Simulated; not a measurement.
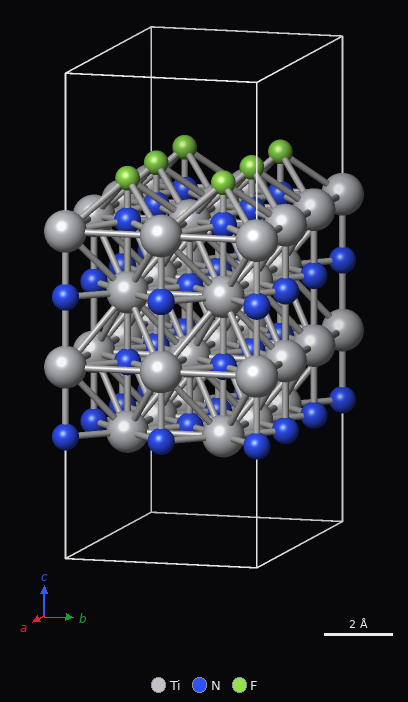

The structure as given in the input (ball-and-stick view of the 3 × 2 repeat of the cell, with the vacuum cut short, seen slightly off an axis). An atom can appear more than once, as a periodic image.

# Run report: Ti₄N₄F, geometry relaxation (part 1 of 2)

- system: Ti₄N₄F (slab, 9 atoms in the cell)
- method: DFT PBEsol, scalar-relativistic, plane waves, PAW, no spin polarisation

The structure derives from an entry of the Crystallography Open Database. The input holds or restrains some coordinates. It belongs to a series of runs on one base structure; here: F put at a top N site.

The program's output:
```
Engine: dft, aarch64-unknown-linux-gnu
Pseudopotentials: kind: paw
Pseudopotential: Ti, paw, valence charge 12, recommended cutoff 420 eV (normal), Ti.paw
Pseudopotential: N, paw, valence charge 5, recommended cutoff 420 eV (normal), N.paw
Pseudopotential: F, paw, valence charge 7, recommended cutoff 420 eV (normal), F.paw
Functional definition: PBEsol
  exchange = pbesol_x
  correlation = pbesol_c
Crystal: 9 atoms, lattice volume = 223.616 Å³
Basis set: ecut = 420 eV, 4233 PW (Γ), exchange–correlation on 40×40×360 points (8 copies of the dense FFT grid, shifted against one another)
Bands: 47, of which v1, the nominal top of the filled ones, is band 38 counted from 1 (37 counted from 0)
Symmetry: 8 space group operations
Space group: P4mm (ITA 99), of the structure as read, at distance tolerance 6.1e-5 Å
k-points: 21 of 100
Non-local potential: Ti, projectors of the file, l = 0: 3, l = 1: 2, l = 2: 3, l = 3: 1
Non-local potential: N, projectors of the file, l = 0: 2, l = 1: 2, l = 2: 1
Non-local potential: F, projectors of the file, l = 0: 2, l = 1: 2, l = 2: 1
PAW form: soft (Blöchl's): semilocal exchange-correlation on the pseudo side does not see the compensation charge
PAW frozen core: Ti, regenerated for the run's functional, and the local potential with it (the file was generated under x = pbe(κ = 0.804, μ = 0.2195149727645171), c = pbe(β = 0.06672455060314922))
PAW frozen core: N, regenerated for the run's functional, and the local potential with it (the file was generated under x = pbe(κ = 0.804, μ = 0.2195149727645171), c = pbe(β = 0.06672455060314922))
PAW frozen core: F, regenerated for the run's functional, and the local potential with it (the file was generated under x = pbe(κ = 0.804, μ = 0.2195149727645171), c = pbe(β = 0.06672455060314922))
PAW one-centre angular grid: Ti, 590 points (default); XC on 64 Gauss nodes
PAW one-centre angular grid: N, 110 points (default); XC on 64 Gauss nodes
PAW one-centre angular grid: F, 110 points (default); XC on 64 Gauss nodes
Initial density: superposition of atomic densities (neutral atoms: chi_scale 0, normalization atom), corrected by the library's trained network
Initial wavefunctions: pseudopotential atomic-orbital guess
Functional: x = pbesol(κ = 0.804, μ = 0.12345679012345678), c = pbesol(β = 0.046)
SCF iter   1: F=—  HF=-12219.636111 eV  |F-HF|=—  |Δ(HF+E_count)|=         —  Δρ=3.55e-2  dr2=4.09e1  ethr=1.77e-3  p=0.103 e·Å  D=8.30e-2 V/Å  ΔV_dip=-2.10 eV  dr2_dipole=1.57e1  V_vac-E_F(+/−)=1.34/3.44 eV  ⟨swp⟩=8.0  Hψ=4767  notcnv=0
efield: sawtooth ramp at fractional position 0.9668 (placed from the atoms, in the widest stretch of the axis that holds none; the zero of the levels goes with the place), width 0.0400; the density the first Hamiltonian is built on has a dipole p = 0.103 e·Å; the dipole correction subtracts the counter field D = 8.30e-2 V/Å, which shifts the + side's vacuum level by -2.10 eV against the − side's; the planar-averaged density in the ramp window peaks in size at 4.4e-5 e/Å³
preconditioner: auto → LDOS  [metal: Δε(μ)=0.027 eV  Ē_g=8.972 eV  σ=0.100 eV  W_gap=0.15  n_scr=46 (ndim 8)  ℏωp=15.9 eV  f_vac=0.594  D(μ)=5.27/eV (n_scr^D=16)  β→1.0]
SCF iter   2: F=—  HF=-12218.702529 eV  |F-HF|=—  |Δ(HF+E_count)|=   9.34e-1  Δρ=1.37e-2  dr2=1.45e0  ethr=1.77e-3  p=-0.032 e·Å  D=-2.56e-2 V/Å  ΔV_dip=0.65 eV  dr2_dipole=3.37e-1  V_vac-E_F(+/−)=3.05/2.41 eV  ⟨swp⟩=3.5  Hψ=1749  notcnv=0  defer=62
SCF iter   3: F=—  HF=-12218.647780 eV  |F-HF|=—  |Δ(HF+E_count)|=   5.47e-2  Δρ=6.48e-3  dr2=1.28e-1  ethr=1.77e-3  p=-0.031 e·Å  D=-2.51e-2 V/Å  ΔV_dip=0.64 eV  dr2_dipole=9.88e-3  V_vac-E_F(+/−)=3.01/2.38 eV  ⟨swp⟩=2.6  Hψ=1570  notcnv=0  defer=60
SCF iter   4: F=—  HF=-12218.629098 eV  |F-HF|=—  |Δ(HF+E_count)|=   1.87e-2  Δρ=2.56e-3  dr2=1.90e-2  ethr=1.71e-4  p=-0.032 e·Å  D=-2.62e-2 V/Å  ΔV_dip=0.66 eV  dr2_dipole=3.19e-3  V_vac-E_F(+/−)=3.02/2.36 eV  ⟨swp⟩=2.1  Hψ=1593  notcnv=0  defer=64
SCF iter   5: F=—  HF=-12218.627788 eV  |F-HF|=—  |Δ(HF+E_count)|=   1.31e-3  Δρ=1.48e-3  dr2=8.69e-3  ethr=2.54e-5  p=-0.027 e·Å  D=-2.19e-2 V/Å  ΔV_dip=0.55 eV  dr2_dipole=6.00e-7  V_vac-E_F(+/−)=2.97/2.41 eV  ⟨swp⟩=2.3  Hψ=1366  notcnv=0  defer=59
SCF iter   6: F=—  HF=-12218.627784 eV  |F-HF|=—  |Δ(HF+E_count)|=   3.96e-6  Δρ=6.21e-4  dr2=1.81e-3  ethr=1.16e-5  p=-0.020 e·Å  D=-1.66e-2 V/Å  ΔV_dip=0.42 eV  dr2_dipole=4.36e-5  V_vac-E_F(+/−)=2.88/2.46 eV  ⟨swp⟩=2.1  Hψ=1397  notcnv=0  defer=57
SCF iter   7: F=—  HF=-12218.627750 eV  |F-HF|=—  |Δ(HF+E_count)|=   3.43e-5  Δρ=1.04e-4  dr2=1.19e-4  ethr=2.42e-6  p=-0.017 e·Å  D=-1.41e-2 V/Å  ΔV_dip=0.36 eV  dr2_dipole=5.27e-6  V_vac-E_F(+/−)=2.83/2.48 eV  ⟨swp⟩=2.4  Hψ=1388  notcnv=0  defer=57
SCF iter   8: F=-12218.627742 eV  HF=-12218.627752 eV  |F-HF|=9.79e-6  |Δ(HF+E_count)|=   2.02e-6  Δρ=5.57e-5  dr2=1.43e-5  ethr=3.00e-8  p=-0.017 e·Å  D=-1.35e-2 V/Å  ΔV_dip=0.34 eV  dr2_dipole=4.47e-7  V_vac-E_F(+/−)=2.82/2.48 eV  ⟨swp⟩=23.3  Hψ=11545  notcnv=0
SCF 1 converged in 8 iterations: F = -12218.627742 eV  dr2 = 1.43e-5
  greatest PAW one-centre occupation: 0.999 electrons in one spin orbital (limit 2), on the Ti atom at site 2 (counted from 0), in its partial waves of l = 0
relax step   1: F+E_penalty+E_count = -12218.62774219 eV  Δ(F+E_penalty+E_count) = +0.000e0 eV  max|allowed force component| = 1.188e1 eV/Å  Δτ_max = 0.0000 Å  (8 SCF iters, dr2 threshold 2.25e-5 eV, accepted)
Initial density: handed on by an earlier stage of this run
Initial wavefunctions: those handed on with the density
SCF iter   1: F=—  HF=-12220.315121 eV  |F-HF|=—  |Δ(HF+E_count)|=         —  Δρ=2.71e-2  dr2=2.99e0  ethr=3.10e-3  p=-0.017 e·Å  D=-1.35e-2 V/Å  ΔV_dip=0.34 eV  dr2_dipole=1.32e0  V_vac-E_F(+/−)=2.96/2.62 eV  ⟨swp⟩=5.4  Hψ=2900  notcnv=0  defer=4
efield: sawtooth ramp at fractional position 0.9668 (handed on by an earlier solve), width 0.0400; the density the first Hamiltonian is built on has a dipole p = -0.017 e·Å; the dipole correction subtracts the counter field D = -1.35e-2 V/Å, which shifts the + side's vacuum level by +0.34 eV against the − side's; the planar-averaged density in the ramp window peaks in size at 2.4e-6 e/Å³
preconditioner: auto → LDOS  [metal: Δε(μ)=0.021 eV  Ē_g=8.732 eV  σ=0.100 eV  W_gap=0.12  n_scr=46 (ndim 8)  ℏωp=15.9 eV  f_vac=0.588  D(μ)=4.48/eV (n_scr^D=14)  β→1.0]
SCF iter   2: F=—  HF=-12220.153278 eV  |F-HF|=—  |Δ(HF+E_count)|=   1.62e-1  Δρ=1.22e-2  dr2=7.56e-1  ethr=3.10e-3  p=-0.142 e·Å  D=-1.15e-1 V/Å  ΔV_dip=2.92 eV  dr2_dipole=1.79e-1  V_vac-E_F(+/−)=5.37/2.45 eV  ⟨swp⟩=3.2  Hψ=1833  notcnv=0  defer=43
SCF iter   3: F=—  HF=-12220.066801 eV  |F-HF|=—  |Δ(HF+E_count)|=   8.65e-2  Δρ=2.59e-3  dr2=3.69e-2  ethr=1.01e-3  p=-0.108 e·Å  D=-8.73e-2 V/Å  ΔV_dip=2.21 eV  dr2_dipole=9.25e-3  V_vac-E_F(+/−)=4.71/2.50 eV  ⟨swp⟩=2.9  Hψ=1668  notcnv=0  defer=45
SCF iter   4: F=—  HF=-12220.063717 eV  |F-HF|=—  |Δ(HF+E_count)|=   3.08e-3  Δρ=8.09e-4  dr2=8.02e-3  ethr=4.91e-5  p=-0.111 e·Å  D=-8.95e-2 V/Å  ΔV_dip=2.27 eV  dr2_dipole=6.94e-4  V_vac-E_F(+/−)=4.75/2.48 eV  ⟨swp⟩=2.8  Hψ=1544  notcnv=0  defer=42
SCF iter   5: F=—  HF=-12220.063430 eV  |F-HF|=—  |Δ(HF+E_count)|=   2.87e-4  Δρ=4.51e-4  dr2=1.62e-3  ethr=1.07e-5  p=-0.110 e·Å  D=-8.91e-2 V/Å  ΔV_dip=2.25 eV  dr2_dipole=3.18e-5  V_vac-E_F(+/−)=4.72/2.47 eV  ⟨swp⟩=1.5  Hψ=1033  notcnv=0  defer=43
SCF iter   6: F=—  HF=-12220.063450 eV  |F-HF|=—  |Δ(HF+E_count)|=   2.00e-5  Δρ=1.76e-4  dr2=8.15e-5  ethr=1.33e-7  p=-0.109 e·Å  D=-8.83e-2 V/Å  ΔV_dip=2.23 eV  dr2_dipole=5.12e-6  V_vac-E_F(+/−)=4.69/2.46 eV  ⟨swp⟩=24.9  Hψ=13254  notcnv=0
SCF iter   7: F=-12220.063529 eV  HF=-12220.063518 eV  |F-HF|=1.11e-5  |Δ(HF+E_count)|=   6.81e-5  Δρ=6.34e-5  dr2=8.34e-6  ethr=1.09e-7  p=-0.109 e·Å  D=-8.82e-2 V/Å  ΔV_dip=2.23 eV  dr2_dipole=1.99e-9  V_vac-E_F(+/−)=4.69/2.46 eV  ⟨swp⟩=17.9  Hψ=10927  notcnv=0
SCF 2 converged in 7 iterations: F = -12220.063529 eV  dr2 = 8.34e-6
relax step   2: F+E_penalty+E_count = -12220.06352872 eV  Δ(F+E_penalty+E_count) = -1.436e0 eV  max|allowed force component| = 5.733e0 eV/Å  Δτ_max = 0.1947 Å  (7 SCF iters, dr2 threshold 1.00e-4 eV, accepted)
[... from here on the SCF iterations and repeated set-up lines of each step are left out, up to the last step ...]
SCF 3 converged in 7 iterations: F = -12220.687584 eV  dr2 = 4.35e-6
relax step   3: F+E_penalty+E_count = -12220.68758374 eV  Δ(F+E_penalty+E_count) = -6.241e-1 eV  max|allowed force component| = 2.337e0 eV/Å  Δτ_max = 0.1948 Å  (7 SCF iters, dr2 threshold 1.00e-4 eV, accepted)
SCF 4 converged in 10 iterations: F = -12221.056359 eV  dr2 = 1.60e-6
relax step   4: F+E_penalty+E_count = -12221.05635895 eV  Δ(F+E_penalty+E_count) = -3.688e-1 eV  max|allowed force component| = 1.481e0 eV/Å  Δτ_max = 0.2000 Å  (10 SCF iters, dr2 threshold 1.00e-4 eV, accepted)
SCF 5 converged in 14 iterations: F = -12221.376168 eV  dr2 = 2.51e-5
relax step   5: F+E_penalty+E_count = -12221.37616768 eV  Δ(F+E_penalty+E_count) = -3.198e-1 eV  max|allowed force component| = 1.406e0 eV/Å  Δτ_max = 0.2000 Å  (14 SCF iters, dr2 threshold 1.00e-4 eV, accepted)
SCF 6 converged in 8 iterations: F = -12221.485735 eV  dr2 = 2.36e-5
relax step   6: F+E_penalty+E_count = -12221.48573493 eV  Δ(F+E_penalty+E_count) = -1.096e-1 eV  max|allowed force component| = 1.404e0 eV/Å  Δτ_max = 0.0566 Å  (8 SCF iters, dr2 threshold 1.00e-4 eV, accepted)
SCF 7 converged in 9 iterations: F = -12221.809231 eV  dr2 = 7.95e-6
relax step   7: F+E_penalty+E_count = -12221.80923140 eV  Δ(F+E_penalty+E_count) = -3.235e-1 eV  max|allowed force component| = 1.130e0 eV/Å  Δτ_max = 0.1959 Å  (9 SCF iters, dr2 threshold 1.00e-4 eV, accepted)
SCF 8 converged in 7 iterations: F = -12221.962732 eV  dr2 = 4.31e-6
relax step   8: F+E_penalty+E_count = -12221.96273164 eV  Δ(F+E_penalty+E_count) = -1.535e-1 eV  max|allowed force component| = 1.538e0 eV/Å  Δτ_max = 0.1943 Å  (7 SCF iters, dr2 threshold 1.00e-4 eV, accepted)
SCF 9 converged in 7 iterations: F = -12222.025290 eV  dr2 = 1.02e-6
relax step   9: F+E_penalty+E_count = -12222.02529012 eV  Δ(F+E_penalty+E_count) = -6.256e-2 eV  max|allowed force component| = 6.775e-1 eV/Å  Δτ_max = 0.1962 Å  (7 SCF iters, dr2 threshold 1.00e-4 eV, accepted)
SCF 10 converged in 5 iterations: F = -12222.065496 eV  dr2 = 8.41e-6
relax step  10: F+E_penalty+E_count = -12222.06549570 eV  Δ(F+E_penalty+E_count) = -4.021e-2 eV  max|allowed force component| = 2.050e-1 eV/Å  Δτ_max = 0.0952 Å  (5 SCF iters, dr2 threshold 8.90e-5 eV, accepted)
SCF 11 converged in 8 iterations: F = -12222.068323 eV  dr2 = 3.78e-9
relax step  11: F+E_penalty+E_count = -12222.06832331 eV  Δ(F+E_penalty+E_count) = -2.828e-3 eV  max|allowed force component| = 4.745e-2 eV/Å  Δτ_max = 0.0251 Å  (8 SCF iters, dr2 threshold 3.85e-6 eV, accepted)
SCF iter   1: F=—  HF=-12222.068654 eV  |F-HF|=—  |Δ(HF+E_count)|=         —  Δρ=7.02e-4  dr2=2.05e-3  ethr=2.27e-5  p=-0.240 e·Å  D=-1.94e-1 V/Å  ΔV_dip=4.92 eV  dr2_dipole=2.73e-6  V_vac-E_F(+/−)=7.33/2.41 eV  ⟨swp⟩=2.0  Hψ=1762  notcnv=0  defer=2
efield: sawtooth ramp at fractional position 0.9668 (handed on by an earlier solve), width 0.0400; the density the first Hamiltonian is built on has a dipole p = -0.240 e·Å; the dipole correction subtracts the counter field D = -1.94e-1 V/Å, which shifts the + side's vacuum level by +4.92 eV against the − side's; the planar-averaged density in the ramp window peaks in size at 5.7e-6 e/Å³
preconditioner: auto → LDOS  [metal: Δε(μ)=0.054 eV  Ē_g=8.136 eV  σ=0.100 eV  W_gap=0.29  n_scr=46 (ndim 8)  ℏωp=16.3 eV  f_vac=0.563  D(μ)=2.48/eV (n_scr^D=10)  β→1.0]
SCF iter   2: F=—  HF=-12222.068576 eV  |F-HF|=—  |Δ(HF+E_count)|=   7.79e-5  Δρ=5.57e-4  dr2=1.53e-3  ethr=2.73e-6  p=-0.238 e·Å  D=-1.92e-1 V/Å  ΔV_dip=4.87 eV  dr2_dipole=1.03e-4  V_vac-E_F(+/−)=7.29/2.42 eV  ⟨swp⟩=2.2  Hψ=1654  notcnv=0  defer=2
SCF iter   3: F=—  HF=-12222.068436 eV  |F-HF|=—  |Δ(HF+E_count)|=   1.40e-4  Δρ=2.40e-4  dr2=1.54e-4  ethr=2.03e-6  p=-0.239 e·Å  D=-1.93e-1 V/Å  ΔV_dip=4.89 eV  dr2_dipole=9.55e-6  V_vac-E_F(+/−)=7.30/2.42 eV  ⟨swp⟩=2.0  Hψ=1332  notcnv=0  defer=2
SCF iter   4: F=—  HF=-12222.068419 eV  |F-HF|=—  |Δ(HF+E_count)|=   1.72e-5  Δρ=6.35e-5  dr2=1.26e-5  ethr=2.05e-7  p=-0.239 e·Å  D=-1.93e-1 V/Å  ΔV_dip=4.89 eV  dr2_dipole=1.47e-7  V_vac-E_F(+/−)=7.30/2.42 eV  ⟨swp⟩=2.8  Hψ=1536  notcnv=0  defer=2
SCF iter   5: F=—  HF=-12222.068512 eV  |F-HF|=—  |Δ(HF+E_count)|=   9.30e-5  Δρ=1.55e-5  dr2=4.42e-7  ethr=1.68e-8  p=-0.239 e·Å  D=-1.93e-1 V/Å  ΔV_dip=4.89 eV  dr2_dipole=2.47e-8  V_vac-E_F(+/−)=7.30/2.42 eV  ⟨swp⟩=2.3  Hψ=1338  notcnv=0  defer=2
SCF iter   6: F=-12222.068512 eV  HF=-12222.068512 eV  |F-HF|=1.04e-7  |Δ(HF+E_count)|=   2.52e-7  Δρ=4.73e-6  dr2=6.17e-8  ethr=1.33e-10  p=-0.239 e·Å  D=-1.93e-1 V/Å  ΔV_dip=4.89 eV  dr2_dipole=4.44e-9  V_vac-E_F(+/−)=7.30/2.42 eV  ⟨swp⟩=18.2  Hψ=9149  notcnv=0
SCF 12 converged in 6 iterations: F = -12222.068512 eV  dr2 = 6.17e-8
relax step  12: F+E_penalty+E_count = -12222.06851216 eV  Δ(F+E_penalty+E_count) = -1.889e-4 eV  max|allowed force component| = 1.321e-2 eV/Å  Δτ_max = 0.0098 Å  (6 SCF iters, accepted)
```

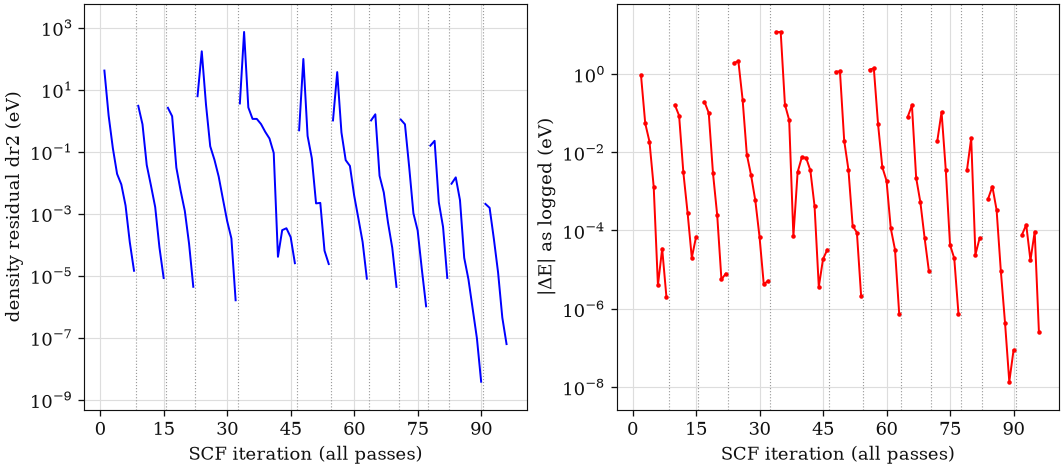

Convergence of the self-consistent field: density residual dr2 and size of the energy change against the SCF iteration. The dotted lines part the SCF passes of the relaxation: geometry steps, rejected trials and re-solves on a re-selected basis. The 12 passes take 5 to 14 iterations each, 96 in all.

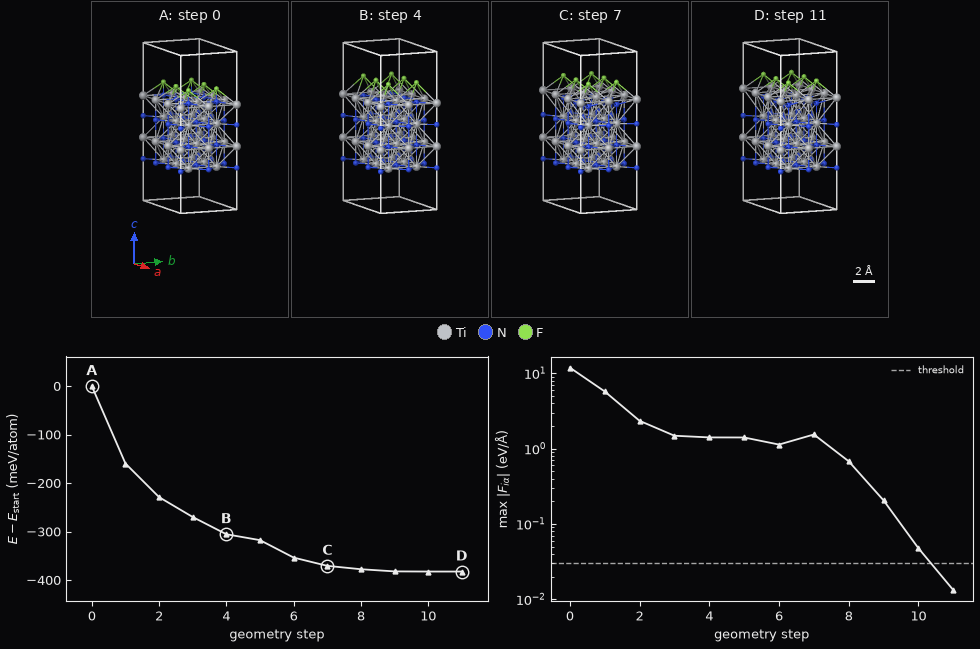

Frames of the restrained relaxation (ball-and-stick view of the 3 × 2 repeat of the cell, with the vacuum cut short, seen slightly off an axis) above the curves, on which the letters mark them (the first geometry is step 0 here and step 1 in the log).

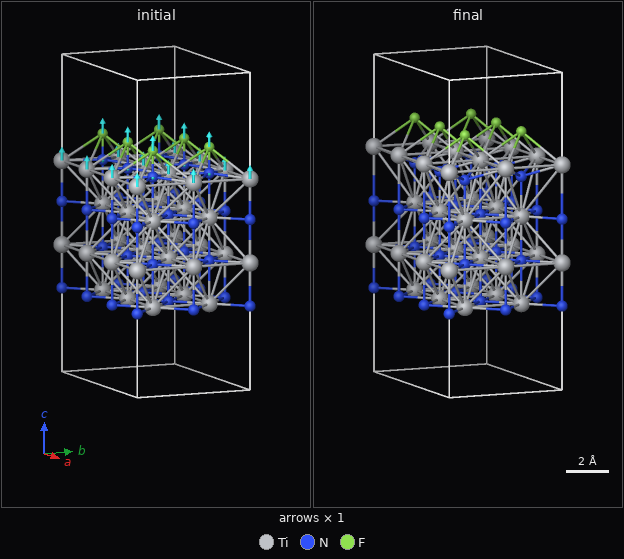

Before (left) and after (right) the restrained relaxation, at one scale (ball-and-stick view of the 3 × 2 repeat of the cell, with the vacuum cut short, seen slightly off an axis). The teal arrows give the displacements, at true length. The atom that moves furthest is F9 (0.76 Å). By element the largest moves are F 0.76 Å, Ti 0.68 Å, N 0.16 Å. The cell stays as it was. Distances before and after: N8–F9 1.280 → 2.196 Å, N6–Ti7 1.981 → 2.643 Å, Ti5–Ti7 2.897 → 3.360 Å, Ti5–N8 2.155 → 1.943 Å. Near contacts open: N8–F9 (1.28 → 2.20 Å). Among the angles that change: Ti7–N8–Ti7 171.2° → 144.2°, Ti5–N8–Ti7 85.6° → 107.9°, Ti7–N8–Ti7 89.7° → 84.6°. Over 11 geometry steps the energy falls by 382 meV per atom. The largest force component left free by the constraints goes from 12 to 0.013 eV/Å. (Atoms are counted from 1 in the order of the input.)

```
WARN: The output density's exchange-correlation potential varies sharply where the density is thin. Do not read a vacuum level from v_tot or v_xc, or from such a field of the output density. On a cell that repeats whose density bears no net charge and no dipole along the vacuum's axis use v_es (v_loc + v_h of the components); under efield.dipole_correction with no amplitude use v_es + v_field, which holds any external_charges[].barrier, or the levels of the report's work_function block, which leave it out; under a non-zero efield.amplitude the vacuum is tilted and has no level; on a cell that repeats and bears such a dipole with no correction it is tilted too, and efield.dipole_correction with no amplitude gives each side of its ramp a level where efield: is served; in a cell that repeats whose density bears a net charge (total_charge, or a fill off its count) it is curved and has none; of a slab under crystal.periodic whose density bears no net charge use v_es, which has a level on each side, short of where the two are joined; of another it falls or rises all the way out and has none; of a slab beside external_charges read slab_vacuum_level instead, which it has where they leave it neutral. The grid or the basis barely resolves most such structure, and the values can differ between equally converged runs; as a rule a tighter scf.convergence.dr2_threshold does not remove it. Where the density itself ripples (under the LDA too) a higher basis.ecutwfc lessens it. The files hold the spikes' plane waves up to the density's cutoff. Files: v_tot_of_output_density and the like, and their columns of v_z.tsv (output.write_potential); v_xc_of_output_density and the like, and their columns of v_comp_z.tsv (output.write_potential_components). Measured: with its Gaussian average of σ = 0.25 Å subtracted twice, the exchange-correlation potential is over 0.1 eV at 54 of the grid points where the equally averaged density (valence and model cores) is under 1e-3 e/Å³, and 0.314 eV at the most among them, at an averaged density of 9.8e-8 e/Å³. The input density's (outcome.potential() and, of a run that writes arrays, v_tot and v_xc) is over 0.1 eV, so measured, at 479 points of its own thin density, 0.334 eV at the most. See output.write_potential in the manual, Limitations
SCF converged after 6 iterations
Free energy (F): -12222.068512 eV
Harris-Foulkes:  -12222.068512 eV  (|F-HF|=1.04e-7)
Internal energy: -12222.056235 eV  (E = F + TS)
E sigma→0 (E₀):  -12222.062374 eV
Entropy (-TS):   -0.012277 eV (-1.364 meV/atom)
Fermi energy:    2.968129 eV
Dipole field:    D = -0.193131 V/Å  (p = -0.238668 e·Å, saw-weighted, corrected)
Work function:   Φ+ = 7.3028 eV   Φ− = 2.4155 eV
Levels:          The Fermi level and band energies are counted from a zero that moves with the ramp; work functions are not
```

Timing: the PBEsol relaxation behind this (9 atoms in its input) took 3.6 min on 2 threads of Arm Neoverse V1, with a peak memory of 0.54 GiB. The command was `dft run input.yaml --threads 2 --pin off --max-ram 5120MiB --backend cpu --events-out ev --progress --plain --runs-dir out`. The host was shared, so the time is rough. The program was a development build.
